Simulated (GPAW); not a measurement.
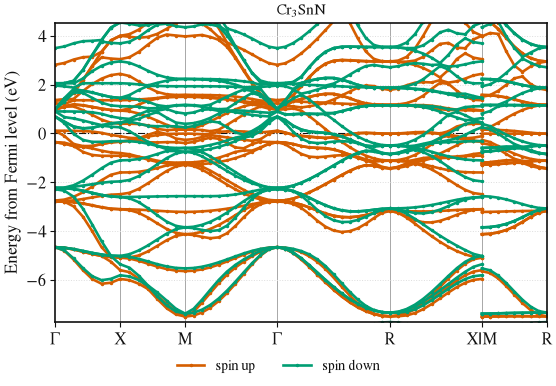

Band structure. Energies are counted from the Fermi level.

Question: Which Bravais lattice do the labels of the path belong to?

Answer: A simple cubic lattice: the path Γ–X–M–Γ–R–X|M–R runs through the special points of its Brillouin zone.

Structure: cubic antiperovskite-type Cr$_{3}$SnN, space group Pm-3m, 5 atoms in the cell; cubic a = 3.937 Å.

Method: PBEsol, PAW data sets generated in the run's folder for this functional, collinear spin, ferromagnetic start, no spin-orbit coupling, 7×7×7 k mesh, 800 eV cutoff, Fermi-Dirac smearing of 0.05 eV (GPAW 26.7.0).

Question: Does this material conduct, going by its bands?

Answer: A metal: bands cross the Fermi level along this path.

The run ends ferromagnetic, with 2.52 μB a cell. The magnetic state is the one that this start led to; another may lie lower. The cell is at −7 GPa in this functional. The cell comes from a database of computed structures, and whether it is the stable form of this composition wasn't checked. Bands are joined in order of energy, so crossings between the computed points show as kinks or gaps.

Cost: the PBEsol band structure behind this (5 atoms in its input) took 7.6 min of wall time on one thread of Arm Neoverse V1. The host was shared with other jobs.
